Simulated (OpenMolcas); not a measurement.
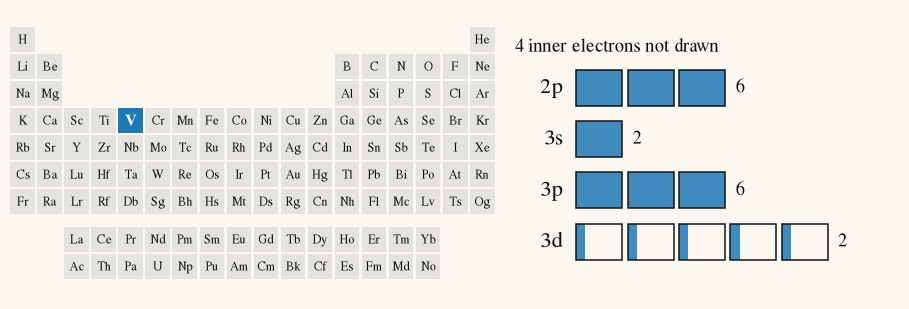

**Figure 1.** Left, the place of vanadium in the periodic table; right, the outer shells of the leading configuration of the lowest level: a box for each of the 2l + 1 orbitals, shaded by the share of the shell that is filled, with the electron count at the right.

# Multiconfigurational calculation for V³⁺

- system: V³⁺, among 6 point charges of −2 e at 1.95 Å, octahedron (Oh), whose field is part of the energies.
- method: state-averaged CASSCF, active space 2 electrons in the shell 3d, basis ANO-RCC-VDZP, DKH2 scalar Hamiltonian, spin-orbit coupling by RASSI with atomic mean-field integrals (OpenMolcas)

Summary:

- outcome: converged
- energy of the lowest spin-free term: −956.17093 hartree
- energy of the lowest spin-orbit level: −956.17176 hartree
- largest spread among components of a term: 0.0 cm⁻¹
- hardware: 1 thread of Arm Neoverse V1, 24 GiB of memory available, shared host
- wall time: 5.1 s

Notes:

Without dynamic correlation the splittings between terms come out too large, often by 20 to 50 %. Limits: point charges lack covalency, field too small at true ligand charges.

The input:
```
&GATEWAY
Coord
1

V 0.0 0.0 0.0
Basis=ANO-RCC-VDZP
Group=XYZ
NoMove
AngMom=0.0 0.0 0.0
AMFI
XField
3 Angstrom 0
1.950000 0.000000 0.000000 -2.000000
0.000000 1.950000 0.000000 -2.000000
0.000000 0.000000 1.950000 -2.000000
&SEWARD
&RASSCF
FileOrb=start.orb
Symmetry=1
Spin=3
nActEl=2 0 0
Inactive=3 6
Ras2=5 0
CIRoot=10 10 1
SDav=10
CIMx=300
Iter=120 100
PrWF=0.3
OrbListing=Nothing
MaxOrb=0
>>> COPY $Project.JobIph JOB001
&RASSCF
FileOrb=start.orb
Symmetry=1
Spin=1
nActEl=2 0 0
Inactive=3 6
Ras2=5 0
CIRoot=15 15 1
SDav=15
CIMx=300
Iter=120 100
PrWF=0.3
OrbListing=Nothing
MaxOrb=0
>>> COPY $Project.JobIph JOB002
&RASSI
NrOfJobIphs=2 10 15
1 2 3 4 5 6 7 8 9 10
1 2 3 4 5 6 7 8 9 10 11 12 13 14 15
IphNames
JOB001
JOB002
EJob
SpinOrbit
DIPRint=1.0
SOCoupling=1000.0
Subsets=2
Property=9
'ANGMOM' 1 'ANGMOM' 2 'ANGMOM' 3 'MLTPL  1' 1 'MLTPL  1' 2 'MLTPL  1' 3
'AMFI' 1 'AMFI' 2 'AMFI' 3
SOProperty=3
'ANGMOM' 1 'ANGMOM' 2 'ANGMOM' 3
```

The file start.orb holds starting orbitals from an earlier step. A driver script formed the levels outside the program, from RASSI's spin-orbit matrix and the active-space energies, averaged over the components of each term or state.

Command:
```bash
OMP_NUM_THREADS=1 MOLCAS_MEM=1689 MOLCAS_PROJECT=a pymolcas a.inp > a.log  # once for each step of the input, in one work folder
```

Output (extracts):
```
--- SEWARD ---
Basis set label: V.ANO-RCC...5S4P2D1F.

      Electronic valence basis set:
      ------------------
      Associated Effective Charge  23.000000 au
      Associated Actual Charge     23.000000 au
      Nuclear Model: Point charge

      Shell  nPrim  nBasis  Cartesian Spherical Contaminant
         s      21       5        X
         p      15       4        X
         d      10       2                 X
         f       6       1                 X
                  Relativistic Douglas-Kroll-Hess integrals:
                    - DKH order of Hamiltonian: 2
                    - DKH order of Properties : 0
                  Atomic mean-field integrals
--- RASSCF ---
Wave function specifications:
      -----------------------------

      Number of closed shell electrons          18
      Number of electrons in active shells       2
      Max number of holes in RAS1 space          0
      Max nr of electrons in RAS3 space          0
      Number of inactive orbitals                9
      Number of active orbitals                  5
      Number of secondary orbitals              20
      Spin quantum number                      1.0
      State symmetry                             1
Orbital specifications:
      -----------------------

      Symmetry species                           1   2
                                                ag  au
      Frozen orbitals                            0   0
      Inactive orbitals                          3   6
      Active orbitals                            5   0
      RAS1 orbitals                              0   0
      RAS2 orbitals                              5   0
      RAS3 orbitals                              0   0
      Secondary orbitals                         7  13
      Deleted orbitals                           0   0
      Number of basis functions                 15  19
      Number of CSFs                            10
      Number of root(s) required                10
      Iter CI   SX   CI       RASSCF       Energy    max ROT     max BLB   max BLB  Level Ln srch  Step   QN
          iter iter root      energy       change     param      element    value   shift minimum  type update
 Nr of preliminary CI iterations:   1
        1   1    6    0  -955.97481259    0.00E+00  -1.65E-01*   6  12 2 -3.26E-01*  0.93   0.00    SX    NO
        2   1    5    0  -956.11699879   -1.42E-01*  5.33E-02    8  15 1  3.98E-02*  1.04   0.00    SX    NO
        3   1    5    0  -956.12704888   -1.01E-02* -2.33E-02    6  12 2  2.53E-02*  1.07   0.00    SX    NO
        4   1    5    0  -956.12927032   -2.22E-03* -1.07E-02    6  12 2  1.32E-02*  1.08   0.00    SX    NO
        5   1    5    0  -956.12980824   -5.38E-04*  1.01E-02    4  10 2  6.45E-03*  1.08   1.98    LS   YES
        6   1    4    0  -956.12998370   -1.75E-04* -1.14E-03    5   8 2 -1.23E-03*  1.09   1.04    QN   YES
        7   1    4    0  -956.12998793   -4.23E-06* -9.12E-04    6   9 2 -5.31E-04*  1.09   1.80    LS   YES
        8   1    4    0  -956.12998897   -1.05E-06*  4.54E-04    1  10 2 -2.36E-04*  1.09   1.00    QN   YES
        9   1    4    0  -956.12998923   -2.58E-07*  8.37E-05    3   9 1  6.48E-05   1.09   1.16    QN   YES
       10   1    3    0  -956.12998924   -1.10E-08* -1.18E-05    5   8 2  2.81E-05   1.09   1.22    QN   YES
       11   1    3    0  -956.12998924   -1.04E-09   2.95E-06    4   7 2  6.09E-06   1.09   1.19    QN   YES
      Convergence after 11 iterations
       12   1    3    0  -956.12998924   -5.56E-11   2.95E-06    3  10 1  1.13E-06   1.09   1.19    QN   YES
      Natural orbitals and occupation numbers for root  1
      sym 1:   0.108476   0.891524  -0.000000   0.891524   0.108476
      Natural orbitals and occupation numbers for root  2
      sym 1:   0.963510   0.963510   0.036490   0.036490   0.000000
      Natural orbitals and occupation numbers for root  3
      sym 1:   0.963486   0.036514  -0.000000   0.963486   0.036514
::    RASSCF root number  1 Total energy:   -956.17093098
::    RASSCF root number  2 Total energy:   -956.17093098
::    RASSCF root number  3 Total energy:   -956.17093098
::    RASSCF root number  4 Total energy:   -956.14657424
::    RASSCF root number  5 Total energy:   -956.14657424
::    RASSCF root number  6 Total energy:   -956.14657424
::    RASSCF root number  7 Total energy:   -956.11708134
::    RASSCF root number  8 Total energy:   -956.07676515
::    RASSCF root number  9 Total energy:   -956.07676515
::    RASSCF root number 10 Total energy:   -956.07676515
--- RASSCF ---
Wave function specifications:
      -----------------------------

      Number of closed shell electrons          18
      Number of electrons in active shells       2
      Max number of holes in RAS1 space          0
      Max nr of electrons in RAS3 space          0
      Number of inactive orbitals                9
      Number of active orbitals                  5
      Number of secondary orbitals              20
      Spin quantum number                      0.0
      State symmetry                             1
Orbital specifications:
      -----------------------

      Symmetry species                           1   2
                                                ag  au
      Frozen orbitals                            0   0
      Inactive orbitals                          3   6
      Active orbitals                            5   0
      RAS1 orbitals                              0   0
      RAS2 orbitals                              5   0
      RAS3 orbitals                              0   0
      Secondary orbitals                         7  13
      Deleted orbitals                           0   0
      Number of basis functions                 15  19
      Number of CSFs                            15
      Number of root(s) required                15
      Iter CI   SX   CI       RASSCF       Energy    max ROT     max BLB   max BLB  Level Ln srch  Step   QN
          iter iter root      energy       change     param      element    value   shift minimum  type update
 Nr of preliminary CI iterations:   1
        1   1    3    0  -956.05796568    0.00E+00  -1.01E-02    7  14 1 -6.35E-03*  1.08   0.00    SX    NO
        2   1    5    0  -956.05852281   -5.57E-04* -4.85E-03    4  12 2 -4.66E-03*  1.07   0.00    SX    NO
        3   1    5    0  -956.05865941   -1.37E-04*  2.57E-03    4  12 2 -2.92E-03*  1.07   0.00    SX    NO
        4   1    4    0  -956.05869717   -3.78E-05* -1.39E-03    4  12 2 -1.57E-03*  1.07   0.00    SX    NO
        5   1    4    0  -956.05870778   -1.06E-05*  1.57E-03    4  12 2 -8.30E-04*  1.07   2.14    LS   YES
        6   1    4    0  -956.05871197   -4.19E-06* -7.85E-05    6  13 1  6.21E-05   1.07   1.01    QN   YES
        7   1    3    0  -956.05871200   -3.05E-08* -7.96E-05    6  13 1  3.12E-05   1.07   1.92    QN   YES
        8   1    3    0  -956.05871201   -9.49E-09  -6.73E-07    6   8 2 -4.28E-06   1.07   1.00    QN   YES
      Convergence after  8 iterations
        9   1    3    0  -956.05871201   -1.69E-11  -6.73E-07    5   7 2 -1.64E-06   1.07   1.00    QN   YES
      Natural orbitals and occupation numbers for root  1
      sym 1:   0.836085   0.878010   0.153927   0.000042   0.131935
      Natural orbitals and occupation numbers for root  2
      sym 1:   0.001395   0.964985   0.730710   0.214160   0.088750
      Natural orbitals and occupation numbers for root  3
      sym 1:   0.838956   0.197002   0.000027   0.793189   0.170825
::    RASSCF root number  1 Total energy:   -956.10435894
::    RASSCF root number  2 Total energy:   -956.10435894
::    RASSCF root number  3 Total energy:   -956.10435894
::    RASSCF root number  4 Total energy:   -956.10083904
::    RASSCF root number  5 Total energy:   -956.10083904
::    RASSCF root number  6 Total energy:   -956.06220019
::    RASSCF root number  7 Total energy:   -956.06220019
::    RASSCF root number  8 Total energy:   -956.06220019
::    RASSCF root number  9 Total energy:   -956.05203874
::    RASSCF root number 10 Total energy:   -956.05070776
::    RASSCF root number 11 Total energy:   -956.05070776
::    RASSCF root number 12 Total energy:   -956.05070776
::    RASSCF root number 13 Total energy:   -956.03319719
::    RASSCF root number 14 Total energy:   -956.03319719
::    RASSCF root number 15 Total energy:   -955.90876830
--- RASSI ---
SPIN-FREE ENERGIES:
  (Shifted by EMIN (a.u.) =       -956.1709309850)

 SF State       Relative EMIN(au)   Rel lowest level(eV)    D:o, cm**(-1)      L_eff

     1             0.0000000000        0.0000000000              0.0000         3.0
     2             0.0000000000        0.0000000000              0.0000         3.0
     3             0.0000000000        0.0000000000              0.0000         3.0
     4             0.0243567487        0.6627808953           5345.6884         3.0
     5             0.0243567487        0.6627808953           5345.6884         3.0
     6             0.0243567487        0.6627808953           5345.6884         3.0
     7             0.0538496469        1.4653235406          11818.6314         3.0
    11             0.0665720491        1.8115177420          14610.8759         2.4
    12             0.0665720491        1.8115177420          14610.8759         2.4
    13             0.0665720491        1.8115177420          14610.8759         2.4
    14             0.0700919478        1.9072990647          15383.4044         2.8
    15             0.0700919478        1.9072990647          15383.4044         2.8
    10             0.0941658372        2.5623829674          20667.0124         1.1
     8             0.0941658372        2.5623829674          20667.0124         1.1
     9             0.0941658372        2.5623829674          20667.0124         1.1
    16             0.1087307992        2.9587157733          23863.6521         3.7
    17             0.1087307992        2.9587157733          23863.6521         3.7
    18             0.1087307992        2.9587157733          23863.6521         3.7
    19             0.1188922468        3.2352228487          26093.8320         3.8
    20             0.1202232246        3.2714406003          26385.9479         4.0
    21             0.1202232246        3.2714406003          26385.9479         4.0
    22             0.1202232246        3.2714406003          26385.9479         4.0
    23             0.1377337938        3.7479274631          30229.0736         3.5
    24             0.1377337938        3.7479274631          30229.0736         3.5
    25             0.2621626816        7.1338099881          57538.0579         0.7
     Dipole printing threshold changed to   1.00000000E+00
Eigenvalues of complex Hamiltonian:
   -----------------------------------
  (Shifted by EMIN (a.u.) =       -956.1709309850)

 SO State       Relative EMIN(au)   Rel lowest level(eV)    D:o, cm**(-1)     J-value

     1            -0.0008251092        0.0000000000              0.0000         2.1
     2            -0.0008251092        0.0000000000              0.0000         2.2
     3            -0.0007509336        0.0020184222             16.2797         2.1
     4            -0.0007509336        0.0020184222             16.2797         2.2
     5            -0.0007509336        0.0020184222             16.2797         2.2
     6             0.0006594643        0.0403973029            325.8262         2.3
     7             0.0006594643        0.0403973029            325.8262         3.1
     8             0.0006594643        0.0403973029            325.8262         3.1
     9             0.0013933312        0.0603668400            486.8914         3.1
    10             0.0238853039        0.6724045975           5423.3088         2.4
    11             0.0240569519        0.6770753756           5460.9812         2.4
    12             0.0240569519        0.6770753756           5460.9812         2.4
    13             0.0240569519        0.6770753755           5460.9812         2.5
    14             0.0246255087        0.6925465947           5585.7650         2.8
    15             0.0246255087        0.6925465947           5585.7650         2.8
    16             0.0246255087        0.6925465947           5585.7650         2.5
    17             0.0246835892        0.6941270446           5598.5122         3.0
    18             0.0246835892        0.6941270446           5598.5122         2.6
    19             0.0538900601        1.4888756060          12008.5916         2.6
    20             0.0538900601        1.4888756060          12008.5916         2.8
    21             0.0538900601        1.4888756060          12008.5916         2.6
    22             0.0665760712        1.8340795554          14792.8492         1.6
    23             0.0665760712        1.8340795554          14792.8492         2.0
    24             0.0665760712        1.8340795554          14792.8492         2.0
    25             0.0700400470        1.9283391378          15553.1040         2.1
    26             0.0700400470        1.9283391378          15553.1040         2.3
    27             0.0931968193        2.5584670119          20635.4281         0.2
    28             0.0937005119        2.5721731868          20745.9759         0.7
    29             0.0937005119        2.5721731868          20745.9759         0.7
    30             0.0937005119        2.5721731868          20745.9759         1.0
    31             0.0946667871        2.5984668749          20958.0487         1.8
    32             0.0946667871        2.5984668749          20958.0487         1.8
    33             0.0946667871        2.5984668749          20958.0487         1.0
    34             0.0946889239        2.5990692470          20962.9072         2.0
    35             0.0946889239        2.5990692470          20962.9072         1.0
    36             0.1087646996        2.9820906172          24052.1829         3.2
    37             0.1087646996        2.9820906172          24052.1829         2.8
    38             0.1087646996        2.9820906172          24052.1829         2.8
    39             0.1189078086        3.2580986743          26278.3380         3.1
    40             0.1202317703        3.2941255070          26568.9140         3.5
    41             0.1202317703        3.2941255070          26568.9140         3.8
Weights of the five most important spin-orbit-free states for each spin-orbit state.

 SO State  Total energy (au)           Spin-free states, spin, and weights
 -------------------------------------------------------------------------------------------------------
    1        -0.000825       3 1.0  0.4399    2 1.0  0.3957    1 1.0  0.1600    6 1.0  0.0021    4 1.0  0.0011
    2        -0.000825       1 1.0  0.5038    2 1.0  0.2680    3 1.0  0.2238    5 1.0  0.0018    4 1.0  0.0016
    3        -0.000751       3 1.0  0.4829    2 1.0  0.4598    1 1.0  0.0556    5 1.0  0.0007    4 1.0  0.0007
    4        -0.000751       1 1.0  0.4947    2 1.0  0.2909    3 1.0  0.2128    6 1.0  0.0007    4 1.0  0.0004
    5        -0.000751       1 1.0  0.4480    3 1.0  0.3027    2 1.0  0.2477    6 1.0  0.0007    5 1.0  0.0004
    6         0.000659       3 1.0  0.4917    2 1.0  0.4869    1 1.0  0.0199    5 1.0  0.0007    4 1.0  0.0007
    7         0.000659       3 1.0  0.4984    1 1.0  0.4875    2 1.0  0.0126    5 1.0  0.0008    6 1.0  0.0007
    8         0.000659       2 1.0  0.4990    1 1.0  0.4911    3 1.0  0.0084    4 1.0  0.0008    6 1.0  0.0007
    9         0.001393       1 1.0  0.3333    3 1.0  0.3333    2 1.0  0.3333   19 0.0  0.0001   10 1.0  0.0000
   10         0.023885       4 1.0  0.3333    5 1.0  0.3333    6 1.0  0.3333    1 1.0  0.0000    3 1.0  0.0000
   11         0.024057       6 1.0  0.4976    5 1.0  0.2904    4 1.0  0.2076    7 1.0  0.0022    1 1.0  0.0007
   12         0.024057       6 1.0  0.4975    4 1.0  0.2902    5 1.0  0.2078    7 1.0  0.0022    1 1.0  0.0007
```

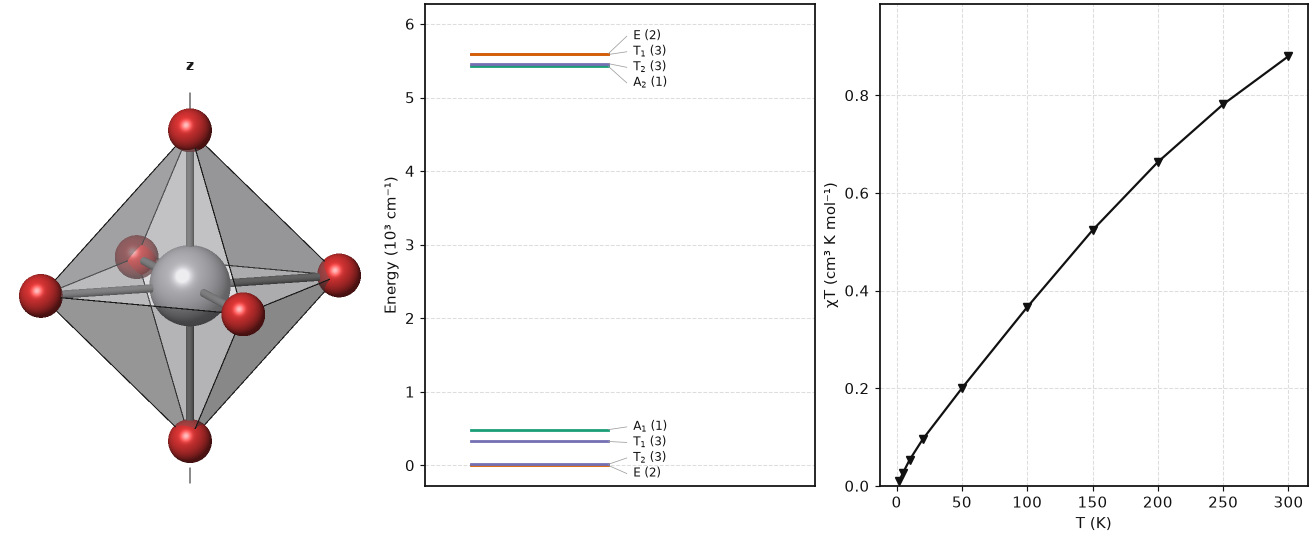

**Figure 2.** V³⁺ (3d²) among 6 point charges of −2 e at 1.95 Å, arranged as: octahedron (Oh), with its levels and susceptibility. Labels give the representation in O, Td, D4 or D3 as the site allows (double group for half-integer spin) where it could be assigned and, in brackets, the degeneracy; spin-free states, where drawn, share the zero of the spin-orbit levels. Powder susceptibility by Van Vleck's formula. The ground level is E, doubly degenerate, 100 % from states of spin multiplicity 3. Its principal g values are all close to zero. The next level lies at 16 cm⁻¹ (T₂). χT is 0.0109 cm³ K mol⁻¹ at 2 K and 0.880 at 300 K, an effective moment of 2.65 μB.
